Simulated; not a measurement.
# C2H4S2: one molecule under many settings, part 2 of 2

Gaussian basis; the settings change from run to run.

## 6. wPBEh/cc-pVDZ

Options: charge -1, multiplicity 2.

The input, in.yaml:

```yaml
crystal:
  periodic: [false, false, false]
  atoms:
    - {symbol: C, position_ang: [-0.294045, 0.825938, -0.151771]}
    - {symbol: C, position_ang: [-0.061833, -0.632858, 0.099783]}
    - {symbol: S, position_ang: [1.233018, -1.118772, 1.240796]}
    - {symbol: S, position_ang: [1.246406, -1.468215, -0.797639]}
    - {symbol: H, position_ang: [0.655618, 1.354434, -0.236405]}
    - {symbol: H, position_ang: [-0.860591, 0.964144, -1.076373]}
    - {symbol: H, position_ang: [-0.871539, 1.263035, 0.667014]}
    - {symbol: H, position_ang: [-0.954833, -1.244708, 0.198793]}
basis:
  gaussian: {orbitals: cc-pVDZ}
total_charge: -1
magnetization: {spin_polarized: true, initial_magnetization: 1}
hamiltonian: {xc: {name: wPBEh}}
output: {forces: true}
```

Command:

```console
> dft run in.yaml --threads 2 --pin off --events-out ev --progress --plain --max-ram 4352MiB
```

Output, cut to the lines that bear on the results:

```text
Functional definition: wPBEh
  name "wPBEh"
  cite "Heyd, Scuseria & Ernzerhof, J. Chem. Phys. 118, 8207 (2003) doi:10.1063/1.1564060"
  cite "Krukau, Vydrov, Izmaylov & Scuseria, J. Chem. Phys. 125, 224106 (2006) doi:10.1063/1.2404663"
  cite "Heyd & Scuseria, J. Chem. Phys. 120, 7274 (2004) doi:10.1063/1.1668634"
  cite "Ernzerhof & Perdew, J. Chem. Phys. 109, 3313 (1998) doi:10.1063/1.476928"
  cite "Perdew, Burke & Ernzerhof, Phys. Rev. Lett. 77, 3865 (1996) doi:10.1103/PhysRevLett.77.3865"
  parent pbe
[...]
819 factors; integrals over basis functions are off by at most 1.2e-3 eV
73 factors; integrals over basis functions are off by at most 3.7e-7 eV
[...]
mean field -23799.93636292 eV, -874.6315291610 hartree, gradient 4.6e-5 eV, S^2 0.753925; 0 other end points of the search recorded, 0 dependent functions left out
[...]
reference -23799.93638901 eV, -874.6315301199 hartree; 25, 24 occupied and 59, 60 virtual orbitals, 819 factors
Total energy: -23799.93638901 eV, -874.6315301199 hartree
Atom 0 at    -0.294045     0.825938    -0.151771 Å, force    -0.014179    -0.497437     0.085139 eV/Å
Atom 1 at    -0.061833    -0.632858     0.099783 Å, force     0.963238    -0.257177     0.050428 eV/Å
Atom 2 at     1.233018    -1.118772     1.240796 Å, force    -0.205592     1.269646     6.567735 eV/Å
Atom 3 at     1.246406    -1.468215    -0.797639 Å, force    -0.118990    -0.990744    -6.617746 eV/Å
Atom 4 at     0.655618     1.354434    -0.236405 Å, force     0.315109     0.116257    -0.017945 eV/Å
Atom 5 at    -0.860591     0.964144    -1.076373 Å, force    -0.233592     0.158001    -0.435987 eV/Å
Atom 6 at    -0.871539     1.263035     0.667014 Å, force    -0.238700     0.293623     0.355593 eV/Å
Atom 7 at    -0.954833    -1.244708     0.198793 Å, force    -0.467294    -0.092168     0.012782 eV/Å
Dipole moment:    -0.455196     0.395137    -0.070724 e Å
```

Wall time 2.9 s (2 threads of Arm Neoverse V2, shared host).

Largest force 6.693 eV/Å, ⟨S²⟩ 0.754.

## 7. wB97X/STO-3G

Options: density fitting with cc-pVTZ-jkfit.

in.yaml, as its differences from that of step 6:

```diff
@@ -12,6 +12,4 @@
 basis:
-  gaussian: {orbitals: cc-pVDZ}
-total_charge: -1
-magnetization: {spin_polarized: true, initial_magnetization: 1}
-hamiltonian: {xc: {name: wPBEh}}
+  gaussian: {orbitals: STO-3G, fitting: {mean_field: cc-pVTZ-jkfit}}
+hamiltonian: {xc: {name: wB97X}}
 output: {forces: true}
```

The command is unchanged.

Output, cut to the lines that bear on the results:

```text
Functional definition: wB97X
  name "wB97X"
  cite "Chai & Head-Gordon, J. Chem. Phys. 128, 084106 (2008) doi:10.1063/1.2834918"
  cite "Becke, J. Chem. Phys. 107, 8554 (1997) doi:10.1063/1.475007"
[...]
  # The coefficients of nought are those of the uniform gas.
[...]
      + exact_x_lr(omega)
[...]
      + integral(e_c_pw_opposite_spin*poly(b97_u_opposite, 1, cos1, cos2, cos3, cos4))
520 factors; integrals over basis functions are off by at most 8.1e-4 eV
520 factors; integrals over basis functions are off by at most 3.0e-7 eV
[...]
mean field -23543.64593604 eV, -865.2130296929 hartree, gradient 3.7e-5 eV, S^2 0.000000; 0 other end points of the search recorded, 0 dependent functions left out
[...]
reference -23543.64591989 eV, -865.2130290996 hartree; 24, 24 occupied and 8, 8 virtual orbitals, 520 factors
Total energy: -23543.64591989 eV, -865.2130290996 hartree
Atom 0 at    -0.294045     0.825938    -0.151771 Å, force    -0.494381     0.855430    -0.149979 eV/Å
Atom 1 at    -0.061833    -0.632858     0.099783 Å, force     0.504503    -1.186770     0.206751 eV/Å
Atom 2 at     1.233018    -1.118772     1.240796 Å, force     0.338069     0.032322     0.967924 eV/Å
Atom 3 at     1.246406    -1.468215    -0.797639 Å, force     0.350352    -0.290977    -0.919055 eV/Å
Atom 4 at     0.655618     1.354434    -0.236405 Å, force     0.229426     0.211520    -0.034813 eV/Å
Atom 5 at    -0.860591     0.964144    -1.076373 Å, force    -0.113299     0.130584    -0.217057 eV/Å
Atom 6 at    -0.871539     1.263035     0.667014 Å, force    -0.115818     0.195132     0.159787 eV/Å
Atom 7 at    -0.954833    -1.244708     0.198793 Å, force    -0.698851     0.052758    -0.013558 eV/Å
Dipole moment:    -0.167891     0.108244    -0.019656 e Å
```

It took 1.4 s on 2 threads of Arm Neoverse V2, shared host.

Largest force 1.306 eV/Å, dipole 0.96 D.

## 8. r2SCAN50/def2-SVPD

This run has D4 dispersion.

in.yaml, as its differences from that of step 7:

```diff
@@ -12,4 +12,4 @@
 basis:
-  gaussian: {orbitals: STO-3G, fitting: {mean_field: cc-pVTZ-jkfit}}
-hamiltonian: {xc: {name: wB97X}}
+  gaussian: {orbitals: def2-SVPD}
+hamiltonian: {xc: {name: r2SCAN50}, dispersion: d4}
 output: {forces: true}
```

Launched as before.

Output, cut to the lines that bear on the results:

```text
Functional definition: r2SCAN50
  name "r2SCAN50"
  cite "Bursch, Neugebauer, Ehlert & Grimme, J. Chem. Phys. 156, 134105 (2022) doi:10.1063/5.0086040"
  cite "Furness, Kaplan, Ning, Perdew & Sun, J. Phys. Chem. Lett. 11, 8208 (2020) doi:10.1021/acs.jpclett.0c02405"
  cite "Furness, Kaplan, Ning, Perdew & Sun, J. Phys. Chem. Lett. 11, 9248 (2020) doi:10.1021/acs.jpclett.0c03077"
  parent r2scan
[...]
1210 factors; integrals over basis functions are off by at most 1.0e-3 eV
[...]
mean field -23797.83568698 eV, -874.5543307440 hartree, gradient 5.2e-5 eV, S^2 0.000000; 0 other end points of the search recorded, 0 dependent functions left out
[...]
reference -23797.83569831 eV, -874.5543311605 hartree; 24, 24 occupied and 102, 102 virtual orbitals, 1210 factors
Total energy: -23797.89540397 eV, -874.5565253029 hartree
Atom 0 at    -0.294045     0.825938    -0.151771 Å, force     0.025888    -0.078903     0.013592 eV/Å
Atom 1 at    -0.061833    -0.632858     0.099783 Å, force     0.109121     0.067338    -0.010749 eV/Å
Atom 2 at     1.233018    -1.118772     1.240796 Å, force    -0.099434     0.079312     0.060440 eV/Å
Atom 3 at     1.246406    -1.468215    -0.797639 Å, force    -0.098589     0.054543    -0.084715 eV/Å
Atom 4 at     0.655618     1.354434    -0.236405 Å, force    -0.055336    -0.055194     0.009151 eV/Å
Atom 5 at    -0.860591     0.964144    -1.076373 Å, force     0.046355    -0.025902     0.069369 eV/Å
Atom 6 at    -0.871539     1.263035     0.667014 Å, force     0.046999    -0.047500    -0.056236 eV/Å
Atom 7 at    -0.954833    -1.244708     0.198793 Å, force     0.024996     0.006307    -0.000852 eV/Å
Dipole moment:    -0.357529     0.241663    -0.043769 e Å
```

Run time: 4.2 s. Hardware: 2 threads of Arm Neoverse V2, shared host.

Largest force 0.141 eV/Å, dipole 2.08 D.

## 9. wB97X/aug-pcseg-2

in.yaml, as its differences from that of step 8:

```diff
@@ -12,4 +12,4 @@
 basis:
-  gaussian: {orbitals: def2-SVPD}
-hamiltonian: {xc: {name: r2SCAN50}, dispersion: d4}
+  gaussian: {orbitals: aug-pcseg-2}
+hamiltonian: {xc: {name: wB97X}}
 output: {forces: true}
```

Launched as before.

Output, cut to the lines that bear on the results:

```text
Functional definition: wB97X
  name "wB97X"
  cite "Chai & Head-Gordon, J. Chem. Phys. 128, 084106 (2008) doi:10.1063/1.2834918"
  cite "Becke, J. Chem. Phys. 107, 8554 (1997) doi:10.1063/1.475007"
[...]
  # The coefficients of nought are those of the uniform gas.
[...]
      + exact_x_lr(omega)
[...]
      + integral(e_c_pw_opposite_spin*poly(b97_u_opposite, 1, cos1, cos2, cos3, cos4))
1304 factors; their error is unknown
513 factors; integrals over basis functions are off by at most 3.7e-5 eV
[...]
mean field -23810.74783702 eV, -875.0288435060 hartree, gradient 4.2e-5 eV, S^2 0.000000; 0 other end points of the search recorded, 0 dependent functions left out
[...]
reference -23810.74778160 eV, -875.0288414692 hartree; 24, 24 occupied and 260, 260 virtual orbitals, 1304 factors
Total energy: -23810.74778160 eV, -875.0288414692 hartree
Atom 0 at    -0.294045     0.825938    -0.151771 Å, force    -0.074515     0.203583    -0.035470 eV/Å
Atom 1 at    -0.061833    -0.632858     0.099783 Å, force     0.049040    -0.257283     0.044495 eV/Å
Atom 2 at     1.233018    -1.118772     1.240796 Å, force    -0.049783    -0.007710    -0.207971 eV/Å
Atom 3 at     1.246406    -1.468215    -0.797639 Å, force    -0.052551     0.061986     0.197966 eV/Å
Atom 4 at     0.655618     1.354434    -0.236405 Å, force    -0.058087    -0.029023     0.004644 eV/Å
Atom 5 at    -0.860591     0.964144    -1.076373 Å, force     0.051288    -0.010439     0.069907 eV/Å
Atom 6 at    -0.871539     1.263035     0.667014 Å, force     0.051982    -0.033091    -0.061836 eV/Å
Atom 7 at    -0.954833    -1.244708     0.198793 Å, force     0.082626     0.071977    -0.011734 eV/Å
Dipole moment:    -0.340003     0.223575    -0.040554 e Å
```

Run time: 18 s. Hardware: 2 threads of Arm Neoverse V2, shared host; peak memory 1.1 GiB.

Largest force 0.266 eV/Å, dipole 1.96 D.

## 10. r2SCAN/STO-3G

Set apart from the defaults: a grid of angular degree 47.

in.yaml, as its differences from that of step 9:

```diff
@@ -12,4 +12,3 @@
 basis:
-  gaussian: {orbitals: aug-pcseg-2}
-hamiltonian: {xc: {name: wB97X}}
-output: {forces: true}
+  gaussian: {orbitals: STO-3G, final_grid: {core_spheres: 20, valence_spheres: 16, degree: 47}}
+hamiltonian: {xc: {name: r2SCAN}}
```

The command is unchanged.

Output:

```text
Functional definition: r2SCAN
  name "r2SCAN"
  cite "Furness, Kaplan, Ning, Perdew & Sun, J. Phys. Chem. Lett. 11, 8208 (2020) doi:10.1021/acs.jpclett.0c02405"
  cite "Furness, Kaplan, Ning, Perdew & Sun, J. Phys. Chem. Lett. 11, 9248 (2020) doi:10.1021/acs.jpclett.0c03077"
  parent r2scan
  parameter k0 = 0.174
  parameter k1 = 0.065
  parameter a1 = 4.9479
  exchange = r2scan_x(k0 = k0, k1 = k1, a1 = a1)
  correlation = r2scan_c
394 factors; integrals over basis functions are off by at most 2.2e-5 eV
mean field evaluation 1: about -23541.6427 eV, gradient 8.3e0 eV
mean field evaluation 2: about -23541.5784 eV, gradient 1.0e1 eV
mean field evaluation 4: about -23541.8927 eV, gradient 2.0e-1 eV
mean field evaluation 8: about -23541.8262 eV, gradient 2.1e-2 eV
mean field -23541.82622725 eV, -865.1461566284 hartree, gradient 1.2e-5 eV, S^2 0.000000; 0 other end points of the search recorded, 0 dependent functions left out
reference -23541.82623224 eV, -865.1461568118 hartree; 24, 24 occupied and 8, 8 virtual orbitals, 394 factors
Total energy: -23541.82623224 eV, -865.1461568118 hartree
```

It took 1.1 s on 2 threads of Arm Neoverse V2, shared host.

## 11. All runs side by side

```
              level  charge  multiplicity               geometry  functions  energy (eV)   time
r2SCAN/ANO-RCC-VTZP       0             3                relaxed        184   -23866.845   16 s
   CAM-B3LYP/STO-3G       0             1  relaxed, point charge         32   -23542.149  0.6 s
r2SCAN/ANO-RCC-VTZP      -1             2                 shaken        184   -23866.992   62 s
      wPBEh/cc-pVDZ       0             1                 shaken         84   -23799.354  5.5 s
      wPBEh/cc-pVDZ      -1             2                relaxed         84   -23799.936  2.9 s
       wB97X/STO-3G       0             1                relaxed         32   -23543.646  1.4 s
 r2SCAN50/def2-SVPD       0             1                relaxed        126   -23797.895  4.2 s
  wB97X/aug-pcseg-2       0             1                relaxed        284   -23810.748   18 s
      r2SCAN/STO-3G       0             1                relaxed         32   -23541.826  1.1 s
```

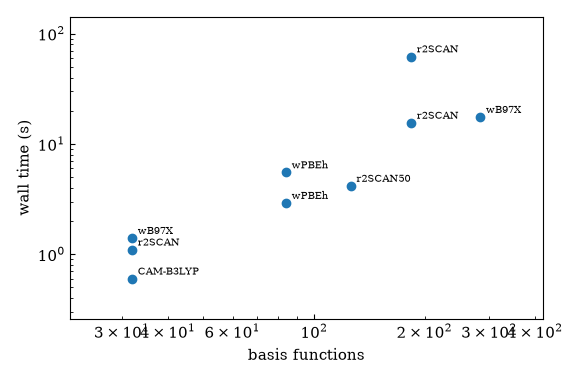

Wall time against the number of basis functions (shared host).

## 12. Summary of results

The summary covers parts 1 to 2.

| quantity | value |
| --- | --- |
| runs | 9 |
| quickest | CAM-B3LYP/STO-3G, 0.6 s |
| slowest | r2SCAN/ANO-RCC-VTZP, 62 s |
| spread of total energies, same state and geometry | 268.9 eV |
| dipole, same state and geometry | 0.96 to 2.08 D |

Run time spans a factor of 103, from CAM-B3LYP/STO-3G to r2SCAN/ANO-RCC-VTZP. The jobs differ in tasks and options as well as level. The totals spread over 269 eV; they can't be compared across methods or bases. At the PBE0-D4/def2-TZVP geometry and in the same state, runs without warnings or point charges leave forces up to 1.31 eV/Å (wB97X/STO-3G), against 9.2 eV/Å where the atoms were moved. At that geometry and state the dipole changes by 116 % between the lowest and highest value.
